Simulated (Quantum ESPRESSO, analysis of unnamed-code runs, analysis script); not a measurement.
**How much does a low cutoff cost V_O in Al2O3 (R-3c)? (Quantum ESPRESSO)**

Aim: the levels and formation energies of V_O in Al2O3 (R-3c), first at a low plane-wave cutoff, which gives cheap structures, then at a higher one. The model is a cell of 80 host atoms with 1 O taken out.

Program: Quantum ESPRESSO 7.5. Level of theory: two cutoffs on one cell. Results are calculated unless marked as measured.

## (1) The structure

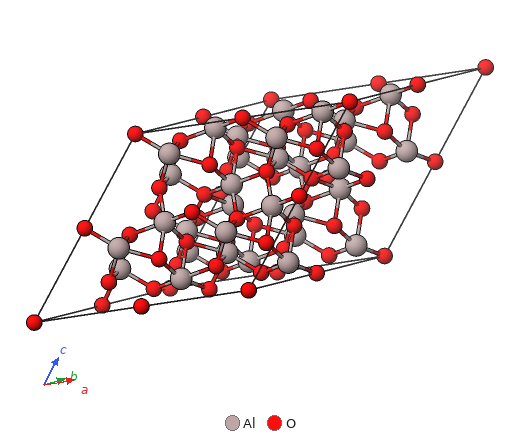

Start, viewed from a free direction; aluminium light grey, oxygen red. Bonds to atoms that aren't drawn are left out. Some periodic images of atoms are drawn too.

The cell holds 79 atoms: 32 Al and 47 O. Cell: a = 10.292 Å, b = 10.292 Å, c = 10.292 Å, α = 55.4°, β = 55.4°, γ = 55.4°. It derives from Al2O3 (space group R-3c). Nearest the centre at fractional (0.625, 0.278, 0.472): Al2 at 1.86 Å, Al41 at 1.86 Å, Al52 at 1.98 Å, Al53 at 1.98 Å, O79 at 2.53 Å, O16 at 2.53 Å, O57 at 2.63 Å, O18 at 2.63 Å.

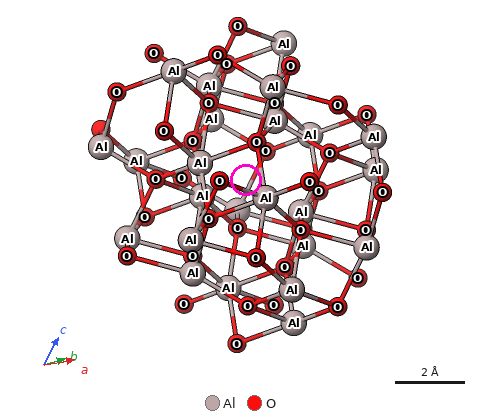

The atoms within 5 Å of the centre. A ring marks the centre wherever it is empty.

As a file:

```
CELL_PARAMETERS angstrom
4.77998 2.75972 8.68628
-4.77998 2.75972 8.68628
0.00000 -5.51945 8.68628
ATOMIC_POSITIONS crystal
Al 0.32393 0.32393 0.32393
Al 0.42607 0.42607 0.42607
Al 0.07393 0.07393 0.07393
Al 0.17607 0.17607 0.17607
O 0.22218 0.02782 0.37500
O 0.47218 0.12500 0.27782
O 0.02782 0.37500 0.22218
O 0.37500 0.22218 0.02782
O 0.12500 0.27782 0.47218
O 0.27782 0.47218 0.12500
Al 0.32393 0.32393 0.82393
Al 0.42607 0.42607 0.92607
Al 0.07393 0.07393 0.57393
Al 0.17607 0.17607 0.67607
O 0.22218 0.02782 0.87500
O 0.47218 0.12500 0.77782
O 0.02782 0.37500 0.72218
O 0.37500 0.22218 0.52782
O 0.12500 0.27782 0.97218
O 0.27782 0.47218 0.62500
Al 0.32393 0.82393 0.32393
Al 0.42607 0.92607 0.42607
Al 0.07393 0.57393 0.07393
Al 0.17607 0.67607 0.17607
O 0.22218 0.52782 0.37500
O 0.47218 0.62500 0.27782
O 0.02782 0.87500 0.22218
O 0.37500 0.72218 0.02782
O 0.12500 0.77782 0.47218
O 0.27782 0.97218 0.12500
Al 0.32393 0.82393 0.82393
Al 0.42607 0.92607 0.92607
Al 0.07393 0.57393 0.57393
Al 0.17607 0.67607 0.67607
O 0.22218 0.52782 0.87500
O 0.47218 0.62500 0.77782
O 0.02782 0.87500 0.72218
O 0.37500 0.72218 0.52782
O 0.12500 0.77782 0.97218
O 0.27782 0.97218 0.62500
Al 0.82393 0.32393 0.32393
Al 0.92607 0.42607 0.42607
Al 0.57393 0.07393 0.07393
Al 0.67607 0.17607 0.17607
O 0.72218 0.02782 0.37500
O 0.97218 0.12500 0.27782
O 0.52782 0.37500 0.22218
O 0.87500 0.22218 0.02782
O 0.77782 0.47218 0.12500
Al 0.82393 0.32393 0.82393
Al 0.92607 0.42607 0.92607
Al 0.57393 0.07393 0.57393
Al 0.67607 0.17607 0.67607
O 0.72218 0.02782 0.87500
O 0.97218 0.12500 0.77782
O 0.52782 0.37500 0.72218
O 0.87500 0.22218 0.52782
O 0.62500 0.27782 0.97218
O 0.77782 0.47218 0.62500
Al 0.82393 0.82393 0.32393
Al 0.92607 0.92607 0.42607
Al 0.57393 0.57393 0.07393
Al 0.67607 0.67607 0.17607
O 0.72218 0.52782 0.37500
O 0.97218 0.62500 0.27782
O 0.52782 0.87500 0.22218
O 0.87500 0.72218 0.02782
O 0.62500 0.77782 0.47218
O 0.77782 0.97218 0.12500
Al 0.82393 0.82393 0.82393
Al 0.92607 0.92607 0.92607
Al 0.57393 0.57393 0.57393
Al 0.67607 0.67607 0.67607
O 0.72218 0.52782 0.87500
O 0.97218 0.62500 0.77782
O 0.52782 0.87500 0.72218
O 0.87500 0.72218 0.52782
O 0.62500 0.77782 0.97218
O 0.77782 0.97218 0.62500
```

Known beforehand: the electronic dielectric constant, (3.30, 3.30, 3.26) along x, y and z, and the static one, (9.71, 9.71, 11.85) along x, y and z, from a response run on this crystal (DFPT, PBEsol, ph.x of Quantum ESPRESSO) at that run's own cell.

The cell's shortest repeat is 9.6 Å.

## (2) The charge states at 27 Ry

Each charge needs its own total energy at its own relaxed structure. The first state starts from small random displacements of the atoms near the defect, and the others from the structure of a charge already relaxed. A uniform background keeps charged cells neutral.

Method: Quantum ESPRESSO plane-wave DFT, PBEsol, GBRV 1.5 PBEsol potentials. One state in full; the table below says how the others differ.

pw.in reads:

```
&CONTROL
  calculation = 'relax'
  prefix = 'pwscf'
  outdir = './tmp'
  pseudo_dir = './pseudo'
  tprnfor = .true.
  disk_io = 'low'
  nstep = 70
  forc_conv_thr = 0.0019
  etot_conv_thr = 0.0001
/
&SYSTEM
  ibrav = 0
  nat = 79
  ntyp = 2
  ecutwfc = 27
  ecutrho = 216
  nbnd = 192
  occupations = 'fixed'
  tot_charge = 2
  nosym = .true.
/
&ELECTRONS
  conv_thr = 8d-08
  electron_maxstep = 100
  mixing_beta = 0.5
/
&IONS
  ion_dynamics = 'bfgs'
/
ATOMIC_SPECIES
Al    26.9815 al_pbesol_v1.uspp.F.UPF
O     15.9990 o_pbesol_v1.2.uspp.F.UPF
CELL_PARAMETERS angstrom
   4.7799813494    2.7597235716    8.6862846280
  -4.7799813494    2.7597235716    8.6862846280
   0.0000000000   -5.5194471434    8.6862846280
ATOMIC_POSITIONS crystal
Al     0.3239341898    0.3239341898    0.3239341898
Al     0.4298176870    0.4199778863    0.4269452361
[... 13 atom lines left out ...]
O      0.4731061894    0.1205751157    0.7763776064
[... 1 atom line left out ...]
O      0.3778385961    0.2250528469    0.5274975239
[... 22 atom lines left out ...]
Al     0.8265627471    0.3182890365    0.3278037014
[... 3 atom lines left out ...]
O      0.7218283658    0.0293891263    0.3696034805
[... 1 atom line left out ...]
O      0.5288474154    0.3801107858    0.2170603353
[... 4 atom lines left out ...]
Al     0.5771146961    0.0712145730    0.5696726254
Al     0.6801947763    0.1734035101    0.6716734652
[... 2 atom lines left out ...]
O      0.5244475259    0.3718520384    0.7278780691
O      0.8735750632    0.2174687216    0.5293252144
[... 6 atom lines left out ...]
O      0.7226073925    0.5258370408    0.3804917258
[... 14 atom lines left out ...]
O      0.7733784350    0.9711860965    0.6253686035
K_POINTS crystal
1
0.25 0.25 0.25 1.0
```

pp_potential.in reads:

```
&INPUTPP
  prefix = 'pwscf'
  outdir = './tmp'
  filplot = 'potential.dat'
  plot_num = 11
/
&PLOT
  nfile = 1
  filepp(1) = 'potential.dat'
  iflag = 3
  output_format = 6
  fileout = 'potential.cube'
/
```

Command:

```
$ OMP_NUM_THREADS=1 mpirun -n 8 pw.x -in pw.in > pw.out
$ OMP_NUM_THREADS=1 mpirun -n 8 pp.x -in pp_potential.in > pp_potential.out
```

What it wrote:

```text
[shortened: banners, details of potentials and solvers, and blank lines are left out]
     one sub-group per band group will be used
     scalapack distributed-memory algorithm (size of sub-group:  2*  2 procs)
     bravais-lattice index     =            0
     lattice parameter (alat)  =      19.4482  a.u.
     unit-cell volume          =    4639.5269 (a.u.)^3
     number of atoms/cell      =           79
     number of atomic types    =            2
     number of electrons       =       376.00
     number of Kohn-Sham states=          192
     kinetic-energy cutoff     =      27.0000  Ry
     charge density cutoff     =     216.0000  Ry
     scf convergence threshold =      8.0E-08
     mixing beta               =       0.5000
     number of iterations used =            8  plain     mixing
     energy convergence thresh.=      1.0E-04
     force convergence thresh. =      1.9E-03
     Exchange-correlation= SLA  PW   PSX  PSC
                           (   1   4  10   8   0   0   0)
[...]
total energy              =   -1738.89324097 Ry
     estimated scf accuracy    <          3.2E-09 Ry
     iteration #  6     ecut=    27.00 Ry     beta= 0.50
[...]
k = 0.0000 0.0000 0.2962 ( 10941 PWs)   bands (ev):
   -11.7188 -11.2194 -10.8673 -10.7957 -10.7178 -10.6971 -10.6482 -10.6363
[...]
highest occupied, lowest unoccupied level (ev):     7.3067   11.0072
!    total energy              =   -1738.89324097 Ry
     estimated scf accuracy    <          2.3E-10 Ry
[...]
convergence has been achieved in   6 iterations
     Forces acting on atoms (cartesian axes, Ry/au):
     atom    1 type  1   force =     0.00001094    0.00005841   -0.00018550
[...]
Total force =     0.005000     Total SCF correction =     0.000030
[...]
bfgs converged in  13 scf cycles and  12 bfgs steps
[...]
End of BFGS Geometry Optimization
     Final energy             =   -1738.8932409728 Ry
[...]
ATOMIC_POSITIONS (crystal)
Al               0.3217824467        0.3212948715        0.3210611801
[...]
JOB DONE.
```

Elapsed: 3.8 min, on 8 MPI ranks of Arm Neoverse V2, shared host; peak memory 1.8 GiB.

The runs, on 8 MPI ranks of Arm Neoverse V2, shared host:

| charge | moment held (μB) | k-points | occupations | outcome | force calls | largest force component (eV/Å) | time |
| --- | --- | --- | --- | --- | --- | --- | --- |
| +2 | no spin | one point at (¼, ¼, ¼) | fixed | converged | 13 | 0.027 | 3.8 min |
| 0 | no spin | one point at (¼, ¼, ¼) | fixed | converged | 13 | 0.026 | 3.7 min |
| −1 | 1 | one point at (¼, ¼, ¼) | fixed | converged | 4 | 0.033 | 2.3 min |
| +1 | 1 | one point at (¼, ¼, ¼) | fixed | converged | 11 | 0.029 | 7 min |

## (3) The charge states at 40 Ry

Each charge needs its own total energy at its own relaxed structure. These runs start from structures relaxed at a lower cutoff in the same cell. A uniform background keeps charged cells neutral.

Method: Quantum ESPRESSO plane-wave DFT, PBEsol, GBRV 1.5 PBEsol potentials. One state in full; the table below says how the others differ.

pw.in reads:

```
&CONTROL
  calculation = 'relax'
  prefix = 'pwscf'
  outdir = './tmp'
  pseudo_dir = './pseudo'
  tprnfor = .true.
  disk_io = 'low'
  nstep = 70
  forc_conv_thr = 0.00097
  etot_conv_thr = 0.0001
/
&SYSTEM
  ibrav = 0
  nat = 79
  ntyp = 2
  ecutwfc = 40
  ecutrho = 324
  nbnd = 192
  occupations = 'fixed'
  tot_charge = 2
  nosym = .true.
/
&ELECTRONS
  conv_thr = 8d-08
  electron_maxstep = 100
  mixing_beta = 0.5
/
&IONS
  ion_dynamics = 'bfgs'
/
ATOMIC_SPECIES
Al    26.9815 al_pbesol_v1.uspp.F.UPF
O     15.9990 o_pbesol_v1.2.uspp.F.UPF
CELL_PARAMETERS angstrom
   4.7799813494    2.7597235716    8.6862846280
  -4.7799813494    2.7597235716    8.6862846280
   0.0000000000   -5.5194471434    8.6862846280
ATOMIC_POSITIONS crystal
Al     0.3217824467    0.3212948715    0.3210611801
Al     0.3961030184    0.4465857200    0.4181173530
[... 13 atom lines left out ...]
O      0.4792131199    0.1298311892    0.7644130478
[... 1 atom line left out ...]
O      0.3797599763    0.2254391934    0.5264580046
[... 22 atom lines left out ...]
Al     0.8543914737    0.3315262834    0.3030938179
[... 3 atom lines left out ...]
O      0.7177328662    0.0369945073    0.3782101124
[... 1 atom line left out ...]
O      0.5276508466    0.3756331195    0.2287572126
[... 4 atom lines left out ...]
Al     0.5675127917    0.0554849374    0.5845762140
Al     0.6828859823    0.1650802216    0.6941782453
[... 2 atom lines left out ...]
O      0.5327505693    0.3714798032    0.7125517379
O      0.8706492286    0.2232522367    0.5241867637
[... 6 atom lines left out ...]
O      0.7229326415    0.5210256567    0.3739251927
[... 14 atom lines left out ...]
O      0.7712427335    0.9852687354    0.6198120845
K_POINTS crystal
1
0.25 0.25 0.25 1.0
```

pp_potential.in is that of step 2.

What it wrote:

```text
[shortened: banners, details of potentials and solvers, and blank lines are left out]
[banner, memory and clock lines left out]
     one sub-group per band group will be used
     bravais-lattice index     =            0
     lattice parameter (alat)  =      19.4482  a.u.
     unit-cell volume          =    4639.5269 (a.u.)^3
     number of atoms/cell      =           79
     number of atomic types    =            2
     number of electrons       =       376.00
     number of Kohn-Sham states=          192
     kinetic-energy cutoff     =      40.0000  Ry
     charge density cutoff     =     324.0000  Ry
     scf convergence threshold =      8.0E-08
     mixing beta               =       0.5000
     number of iterations used =            8  plain     mixing
     energy convergence thresh.=      1.0E-04
     force convergence thresh. =      9.7E-04
     Exchange-correlation= SLA  PW   PSX  PSC
                           (   1   4  10   8   0   0   0)
     nstep                     =           70
[...]
energy             new  =   -1740.1806052219 Ry
     new trust radius        =       0.0022438410 bohr
[...]
ATOMIC_POSITIONS (crystal)
Al               0.3217794103        0.3213008281        0.3210591198
[...]
Self-consistent Calculation
[...]
k = 0.0000 0.0000 0.2962 ( 19818 PWs)   bands (ev):
   -11.6723 -11.1705 -10.8158 -10.7435 -10.6658 -10.6451 -10.5956 -10.5840
[...]
highest occupied, lowest unoccupied level (ev):     7.2991   11.0001
!    total energy              =   -1740.18072041 Ry
[...]
convergence has been achieved in   6 iterations
     Forces acting on atoms (cartesian axes, Ry/au):
     atom    1 type  1   force =     0.00008964    0.00002617    0.00003796
[...]
Total force =     0.002919     Total SCF correction =     0.000028
[...]
bfgs converged in   3 scf cycles and   2 bfgs steps
[...]
End of BFGS Geometry Optimization
     Final energy             =   -1740.1807204139 Ry
[...]
ATOMIC_POSITIONS (crystal)
Al               0.3217874939        0.3212967153        0.3210630588
```

Elapsed: 83 s, on 8 MPI ranks; peak memory 2.3 GiB; 11 min of CPU time.

The runs, on 8 MPI ranks of Arm Neoverse V2, shared host:

| charge | moment held (μB) | k-points | occupations | outcome | force calls | largest force component (eV/Å) | time |
| --- | --- | --- | --- | --- | --- | --- | --- |
| +2 | no spin | one point at (¼, ¼, ¼) | fixed | converged | 3 | 0.017 | 83 s |
| 0 | no spin | one point at (¼, ¼, ¼) | fixed | converged | 3 | 0.014 | 84 s |
| −1 | 1 | one point at (¼, ¼, ¼) | fixed | converged | 4 | 0.021 | 3.8 min |
| +1 | 1 | one point at (¼, ¼, ¼) | fixed | converged | 3 | 0.012 | 2.8 min |

## (4) Corrections

A charged cell interacts with its periodic copies and the background. The energy of a point charge, screened by the host's static dielectric constant, removes the leading part. The potential at far atoms (Gaussian weight of 0.7 Å), less the host's and less the model's, gives a shift, which enters times the charge. Each cutoff has its own host run, band edges and elemental references.

The cutoff of 27 Ry, by state, in eV:

| charge | moment (μB) | energy over the host, electrons at the valence top | point-charge term | shift at far sites | its spread | correction |
| --- | --- | --- | --- | --- | --- | --- |
| +2 | 0 | 437.253 | 0.908 | -0.204 | 0.084 | 0.500 |
| 0 | 0 | 442.896 | 0.000 | -0.109 | 0.017 | 0.000 |
| −1 | 1 | 449.135 | 0.227 | -0.029 | 0.022 | 0.257 |
| +1 | 1 | 440.059 | 0.227 | -0.158 | 0.035 | 0.069 |

The cutoff of 40 Ry, by state, in eV:

| charge | moment (μB) | energy over the host, electrons at the valence top | point-charge term | shift at far sites | its spread | correction |
| --- | --- | --- | --- | --- | --- | --- |
| +2 | 0 | 437.642 | 0.908 | -0.204 | 0.084 | 0.501 |
| 0 | 0 | 443.273 | 0.000 | -0.107 | 0.017 | 0.000 |
| −1 | 1 | 449.549 | 0.227 | -0.030 | 0.023 | 0.257 |
| +1 | 1 | 440.440 | 0.227 | -0.157 | 0.036 | 0.070 |

## (5) Side by side

Gap and levels in eV, each from its own valence top; in brackets without the correction:

| cutoff | gap | (+2/+1) | (+1/0) | (0/−1) |
| --- | --- | --- | --- | --- |
| 27 Ry | 5.941 | 2.375 (2.806) | 2.768 (2.837) | 6.495 (6.239) |
| 40 Ry | 5.988 | 2.368 (2.798) | 2.763 (2.833) | 6.532 (6.276) |

Formation energies in eV, Fermi level at the valence top, the exchanged atoms taken from or given to their elements:

| charge | 27 Ry | 40 Ry | difference |
| --- | --- | --- | --- |
| +2 | 1.696 | 1.692 | -0.004 |
| +1 | 4.071 | 4.060 | -0.011 |
| 0 | 6.839 | 6.823 | -0.016 |
| −1 | 13.334 | 13.356 | 0.022 |

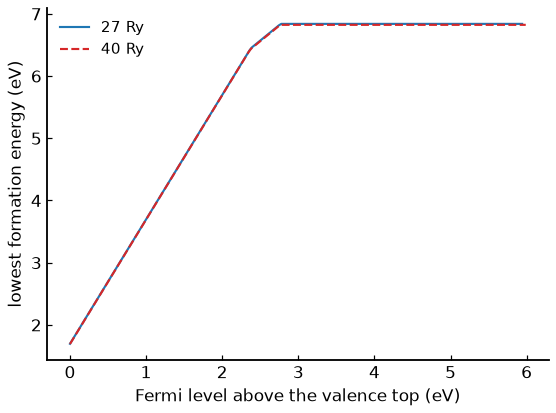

Lowest formation energy against the Fermi level, by cutoff.

## (6) Summary of results

```yaml
difference_in_the_gap: 0.047 eV
largest_difference_in_a_level: 0.037 eV
largest_difference_in_a_formation_energy: 0.022 eV
```

What this shows: The corrected levels differ by at most 0.037 eV, at (0/−1), the gaps by 0.047 eV and the formation energies by 0.022 eV. The cutoff of 27 Ry gives (+2/+1) at 2.37 and (+1/0) at 2.77 eV above the valence top, in a gap of 5.94 eV (charges −1 to +2 were run). The cutoff of 40 Ry gives (+2/+1) at 2.37 and (+1/0) at 2.76 eV above the valence top, in a gap of 5.99 eV (charges −1 to +2 were run). From the first structures the second relaxations gained at most 0.002 eV. The remarks that follow take the numbers of the cutoff of 40 Ry. Of the steps between neighbouring charges, (0/−1) (6.53 eV) lies outside the gap. Where such a step puts a carrier into a host band, it costs more at these k-points than at the band edge (no band-filling term is applied), and its value means little; where the carrier stays bound, the too small gap or a large relaxation puts the step outside. At charge −1 the highest filled level, taken at these k-points, reaches the height of the host's conduction bottom or passes it, so a bound state there is at best a resonance with the band. The potential shift scatters over the far sites; times the charge that is up to 0.17 eV, a measure of how far the corrections hold. Under Al-rich conditions the lowest formation energy of the charges run is negative for Fermi levels from 0.00 to 1.74 eV. The elemental reference is the O2 molecule, taken at 0 K, with no correction of the binding and no zero-point energy. Core time for the states listed: 2.2 h with the cutoff of 27 Ry, the first from displaced ideal sites and the others chained to it, 75 min with the cutoff of 40 Ry from relaxed ones, on shared hosts. Two cutoffs alone don't show that the higher one is converged. What this leaves open: one k-point off the zone centre stands for the whole zone; PBEsol makes the gap too small and tends to spread out bound carriers.

[Logs are printed without paths, hosts, clocks, repeated set-up lines and the standing remarks that a program may print on its own settings, such as how far it seeks lower states.]

[Hosts, paths, dates, database ids (printed as entryN), source tags and the programs' standing remarks are cut or masked in the printed files.]

[Where a table of states has a column of steps, it counts the stored structures, which are thinned; the runs took as many ionic steps or more.]

[For some hosts the program warned that the k-mesh of the response run may be too coarse for force constants and the static dielectric constant; such warnings are not shown here.]
